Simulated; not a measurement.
# AlH4NSSi: single points with varied inputs

How do the results and run time of AlH4NSSi respond when the settings are drawn wide?

Computed with an electronic-structure code, Gaussian basis. Level: the settings change from run to run.

## 1. The geometry

An earlier PBE0-D4 in a triple-zeta def2 set relaxation fixed the geometry.

SMILES `[NH2][Al]1[SiH2][S]1`, 8 atoms, charge 0, spin multiplicity 1.

Atoms are counted from 1 here; the program's logs count them from 0.

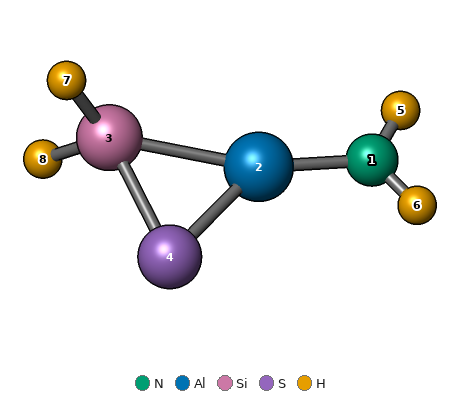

The structure; nitrogen teal, aluminium blue, silicon pink, sulfur purple, hydrogen amber; atoms are numbered from 1 in the order of the file.

As a file:

```
N    -1.06622    1.87286   -0.30246
Al   -0.23215    0.33502   -0.18252
Si    0.99047   -1.46668    0.58931
S     0.15898   -1.38093   -1.45456
H    -1.12814    2.54812    0.44133
H    -1.55179    2.19968   -1.12208
H     2.47480   -1.56122    0.59676
H     0.44627   -2.60395    1.37843
```

## 2. rPW86-PBE/def2-TZVPD

Options: density fitting with def2-universal-jkfit, a point charge of 0.50 e beside it, D4 dispersion.

Input file in.yaml:

```yaml
crystal:
  periodic: [false, false, false]
  atoms:
    - {symbol: N, position_ang: [-1.066225, 1.872863, -0.302459]}
    - {symbol: Al, position_ang: [-0.232154, 0.335015, -0.182521]}
    - {symbol: Si, position_ang: [0.990466, -1.466682, 0.589312]}
    - {symbol: S, position_ang: [0.158978, -1.380928, -1.454563]}
    - {symbol: H, position_ang: [-1.128143, 2.548120, 0.441333]}
    - {symbol: H, position_ang: [-1.551792, 2.199683, -1.122084]}
    - {symbol: H, position_ang: [2.474796, -1.561223, 0.596757]}
    - {symbol: H, position_ang: [0.446274, -2.603948, 1.378426]}
basis:
  gaussian: {orbitals: def2-TZVPD, fitting: {mean_field: def2-universal-jkfit}, point_charges: [{charge: 0.50, position_ang: [5.556, -0.312, 0.275]}]}
hamiltonian: {xc: {name: rPW86-PBE}, dispersion: d4}
output: {forces: true}
```

The run is started by

```
> dft run in.yaml --threads 2 --pin off --events-out ev --progress --plain --max-ram 4352MiB
```

Standard output (excerpt; [...] marks lines left out):

```text
Functional definition: rPW86-PBE
  name "rPW86-PBE"
  cite "Murray, Lee & Langreth, J. Chem. Theory Comput. 5, 2754 (2009) doi:10.1021/ct900365q"
  cite "Perdew, Burke & Ernzerhof, Phys. Rev. Lett. 77, 3865 (1996) doi:10.1103/PhysRevLett.77.3865"
  parent pbe
[...]
533 factors; integrals over basis functions are off by at most 6.2e-1 eV
[...]
mean field -26897.06392617 eV, -988.4488678020 hartree, gradient 2.4e-5 eV, S^2 0.000000; 0 other end points of the search recorded, 0 dependent functions left out
[...]
reference -26897.06407250 eV, -988.4488731795 hartree; 27, 27 occupied and 178, 178 virtual orbitals, 533 factors
Total energy: -26897.28600603 eV, -988.4570290863 hartree
Atom 0 at    -1.066225     1.872863    -0.302459 Å, force     0.056390    -0.009328     0.013297 eV/Å
Atom 1 at    -0.232154     0.335015    -0.182521 Å, force     0.013083     0.005853     0.135053 eV/Å
Atom 2 at     0.990466    -1.466682     0.589312 Å, force    -0.138507     0.015922     0.243855 eV/Å
Atom 3 at     0.158978    -1.380928    -1.454563 Å, force     0.001316    -0.208722    -0.421017 eV/Å
Atom 4 at    -1.128143     2.548120     0.441333 Å, force    -0.045455     0.216517     0.212174 eV/Å
Atom 5 at    -1.551792     2.199683    -1.122084 Å, force    -0.163099     0.114612    -0.240475 eV/Å
Atom 6 at     2.474796    -1.561223     0.596757 Å, force     0.257500    -0.040659     0.010629 eV/Å
Atom 7 at     0.446274    -2.603948     1.378426 Å, force     0.065370    -0.065355     0.050201 eV/Å
Dipole moment:    -0.426059     0.562724     0.177912 e Å
```

Run time: 7.5 s. Hardware: 2 threads of Arm Neoverse V2, shared host; peak memory 0.29 GiB.

Largest force 0.470 eV/Å, dipole 3.50 D.

## 3. r2SCAN0/STO-3G

This run has D4 dispersion.

Edit in.yaml of step 2 so:

```diff
@@ -12,4 +12,3 @@
 basis:
-  gaussian: {orbitals: def2-TZVPD, fitting: {mean_field: def2-universal-jkfit}, point_charges: [{charge: 0.50, position_ang: [5.556, -0.312, 0.275]}]}
-hamiltonian: {xc: {name: rPW86-PBE}, dispersion: d4}
-output: {forces: true}
+  gaussian: {orbitals: STO-3G}
+hamiltonian: {xc: {name: r2SCAN0}, dispersion: d4}
```

The command is unchanged.

Standard output (excerpt; [...] marks lines left out):

```text
Functional definition: r2SCAN0
  name "r2SCAN0"
  cite "Bursch, Neugebauer, Ehlert & Grimme, J. Chem. Phys. 156, 134105 (2022) doi:10.1063/5.0086040"
  cite "Furness, Kaplan, Ning, Perdew & Sun, J. Phys. Chem. Lett. 11, 8208 (2020) doi:10.1021/acs.jpclett.0c02405"
  cite "Furness, Kaplan, Ning, Perdew & Sun, J. Phys. Chem. Lett. 11, 9248 (2020) doi:10.1021/acs.jpclett.0c03077"
  parent r2scan
[...]
409 factors; integrals over basis functions are off by at most 6.1e-5 eV
[...]
mean field -26552.81270208 eV, -975.7978686585 hartree, gradient 1.9e-5 eV, S^2 0.000000; 0 other end points of the search recorded, 0 dependent functions left out
reference -26552.81270720 eV, -975.7978688466 hartree; 27, 27 occupied and 9, 9 virtual orbitals, 409 factors
Total energy: -26552.86715038 eV, -975.7998695969 hartree
```

Run time: 1.1 s. Hardware: 2 threads of Arm Neoverse V2, shared host.

## 4. r2SCAN0/ANO-RCC-VTZP

Set apart from the defaults: multiplicity 3, D3(BJ) with three-body dispersion, relativity set to none.

Edit in.yaml of step 3 so:

```diff
@@ -12,3 +12,5 @@
 basis:
-  gaussian: {orbitals: STO-3G}
-hamiltonian: {xc: {name: r2SCAN0}, dispersion: d4}
+  gaussian: {orbitals: ANO-RCC-VTZP}
+magnetization: {spin_polarized: true, initial_magnetization: 2}
+hamiltonian: {xc: {name: r2SCAN0}, dispersion: d3bjatm, pseudopotentials: {relativity: none}}
+output: {forces: true}
```

The command is unchanged.

Standard output (excerpt; [...] marks lines left out):

```text
Functional definition: r2SCAN0
  name "r2SCAN0"
  cite "Bursch, Neugebauer, Ehlert & Grimme, J. Chem. Phys. 156, 134105 (2022) doi:10.1063/5.0086040"
  cite "Furness, Kaplan, Ning, Perdew & Sun, J. Phys. Chem. Lett. 11, 8208 (2020) doi:10.1021/acs.jpclett.0c02405"
  cite "Furness, Kaplan, Ning, Perdew & Sun, J. Phys. Chem. Lett. 11, 9248 (2020) doi:10.1021/acs.jpclett.0c03077"
  parent r2scan
[...]
1573 factors; their error is unknown
[...]
mean field -26848.57991307 eV, -986.6671131841 hartree, gradient 3.2e-6 eV, S^2 2.009228; 7 other end points of the search recorded, 0 dependent functions left out
[...]
reference -26848.57993528 eV, -986.6671140003 hartree; 28, 26 occupied and 160, 162 virtual orbitals, 1573 factors
WARN: the results are in doubt because the basis set is contracted for relativity, which is off
Total energy: -26848.64508382 eV, -986.6695081651 hartree
Atom 0 at    -1.066225     1.872863    -0.302459 Å, force    -0.202568     0.527422     0.144501 eV/Å
Atom 1 at    -0.232154     0.335015    -0.182521 Å, force    -0.568086     0.971959    -0.076383 eV/Å
Atom 2 at     0.990466    -1.466682     0.589312 Å, force     0.053255    -0.936605    -1.138765 eV/Å
Atom 3 at     0.158978    -1.380928    -1.454563 Å, force     0.535253    -0.474928     0.727640 eV/Å
Atom 4 at    -1.128143     2.548120     0.441333 Å, force    -0.030566    -0.123509    -0.244596 eV/Å
Atom 5 at    -1.551792     2.199683    -1.122084 Å, force     0.147005    -0.111522     0.224726 eV/Å
Atom 6 at     2.474796    -1.561223     0.596757 Å, force     0.006985     0.053144     0.189233 eV/Å
Atom 7 at     0.446274    -2.603948     1.378426 Å, force     0.058722     0.094038     0.173643 eV/Å
Dipole moment:    -0.041372     0.298029     0.282407 e Å
In doubt: the basis set is contracted for relativity, which is off
```

It took 2.8 min on 2 threads of Arm Neoverse V2, shared host; peak memory 1.1 GiB.

Largest force 1.475 eV/Å, dipole 1.98 D, ⟨S²⟩ 2.009. The log holds a warning on this run.

## 5. PBEsol/def2-TZVPD

Set apart from the defaults: a grid of angular degree 23, the search for lower states set to off.

Edit in.yaml of step 4 so:

```diff
@@ -12,5 +12,5 @@
 basis:
-  gaussian: {orbitals: ANO-RCC-VTZP}
-magnetization: {spin_polarized: true, initial_magnetization: 2}
-hamiltonian: {xc: {name: r2SCAN0}, dispersion: d3bjatm, pseudopotentials: {relativity: none}}
+  gaussian: {orbitals: def2-TZVPD, final_grid: {core_spheres: 8, valence_spheres: 7, degree: 23}}
+hamiltonian: {xc: {name: PBEsol}}
+scf: {lower_state_search: off}
 output: {forces: true}
```

The command is unchanged.

Standard output (excerpt; [...] marks lines left out):

```text
Functional definition: PBEsol
  name "PBEsol"
  cite "Perdew et al., Phys. Rev. Lett. 100, 136406 (2008) doi:10.1103/PhysRevLett.100.136406"
  cite "Perdew, Burke & Ernzerhof, Phys. Rev. Lett. 77, 3865 (1996) doi:10.1103/PhysRevLett.77.3865"
  parent pbesol
[...]
1215 factors; their error is unknown
[...]
mean field -26803.44285161 eV, -985.0083567707 hartree, gradient 3.2e-6 eV, S^2 0.000000; 0 other end points of the search recorded, 0 dependent functions left out
[...]
reference -26803.44291846 eV, -985.0083592271 hartree; 27, 27 occupied and 178, 178 virtual orbitals, 1215 factors
Total energy: -26803.44291846 eV, -985.0083592271 hartree
Atom 0 at    -1.066225     1.872863    -0.302459 Å, force     0.145289    -0.278009     0.007476 eV/Å
Atom 1 at    -0.232154     0.335015    -0.182521 Å, force     0.070219    -0.067561     0.090628 eV/Å
Atom 2 at     0.990466    -1.466682     0.589312 Å, force    -0.063668     0.140199     0.020722 eV/Å
Atom 3 at     0.158978    -1.380928    -1.454563 Å, force    -0.026681    -0.093871    -0.194193 eV/Å
Atom 4 at    -1.128143     2.548120     0.441333 Å, force    -0.023934     0.328656     0.376504 eV/Å
Atom 5 at    -1.551792     2.199683    -1.122084 Å, force    -0.242493     0.160803    -0.414762 eV/Å
Atom 6 at     2.474796    -1.561223     0.596757 Å, force     0.226644    -0.015239    -0.003251 eV/Å
Atom 7 at     0.446274    -2.603948     1.378426 Å, force    -0.085377    -0.174978     0.116877 eV/Å
Dipole moment:    -0.206614     0.555100     0.206701 e Å
Checks for a lower state left out: stability, starts, cluster_reference, orbital_swaps, neighbouring_geometries, increment
```

It took 1.9 s on 2 threads of Arm Neoverse V2, shared host; peak memory 0.25 GiB.

Largest force 0.507 eV/Å, dipole 3.01 D.

## 6. PBE-QIDH/aug-cc-pVDZ

Edit in.yaml of step 5 so:

```diff
@@ -12,5 +12,4 @@
 basis:
-  gaussian: {orbitals: def2-TZVPD, final_grid: {core_spheres: 8, valence_spheres: 7, degree: 23}}
-hamiltonian: {xc: {name: PBEsol}}
-scf: {lower_state_search: off}
+  gaussian: {orbitals: aug-cc-pVDZ}
+hamiltonian: {xc: {name: PBE-QIDH}}
 output: {forces: true}
```

Launched as before.

Standard output (excerpt; [...] marks lines left out):

```text
Functional definition: PBE-QIDH
  name "PBE-QIDH"
  cite "Brémond, Sancho-García, Pérez-Jiménez & Adamo, J. Chem. Phys. 141, 031101 (2014) doi:10.1063/1.4890314"
  cite "Perdew, Burke & Ernzerhof, Phys. Rev. Lett. 77, 3865 (1996) doi:10.1103/PhysRevLett.77.3865"
[...]
1395 factors; integrals over basis functions are off by at most 8.8e-4 eV
[...]
mean field -26842.23257267 eV, -986.4338527268 hartree, gradient 3.8e-6 eV, S^2 0.000000; 0 other end points of the search recorded, 0 dependent functions left out
16 core orbitals not correlated: weight in the atoms' cores, before any rotation towards them, 1.000 or more for the frozen orbitals, at most 0.000 for the correlated occupied ones
reference -26842.23259516 eV, -986.4338535535 hartree; 11, 11 occupied and 113, 113 virtual orbitals, 1395 factors
second order -15.00354540 eV of doubles, -0.00000000 eV of singles
[...]
Total energy: -26847.23377696 eV, -986.6176435947 hartree
Atom 0 at    -1.066225     1.872863    -0.302459 Å, force    -0.272488     0.496665    -0.039895 eV/Å
Atom 1 at    -0.232154     0.335015    -0.182521 Å, force     0.131447    -0.118265     0.182149 eV/Å
Atom 2 at     0.990466    -1.466682     0.589312 Å, force     0.219064    -0.131901     0.391701 eV/Å
Atom 3 at     0.158978    -1.380928    -1.454563 Å, force    -0.059774    -0.283319    -0.532411 eV/Å
Atom 4 at    -1.128143     2.548120     0.441333 Å, force    -0.003212     0.036037     0.038024 eV/Å
Atom 5 at    -1.551792     2.199683    -1.122084 Å, force    -0.022938     0.020620    -0.034374 eV/Å
Atom 6 at     2.474796    -1.561223     0.596757 Å, force     0.044219     0.010419    -0.018037 eV/Å
Atom 7 at     0.446274    -2.603948     1.378426 Å, force    -0.036318    -0.030256     0.012844 eV/Å
Dipole moment:    -0.194298     0.576581     0.267674 e Å
```

It took 14 s on 2 threads of Arm Neoverse V2, shared host; peak memory 0.51 GiB.

Largest force 0.606 eV/Å, dipole 3.19 D.

(Part 1 of 2 ends here.)
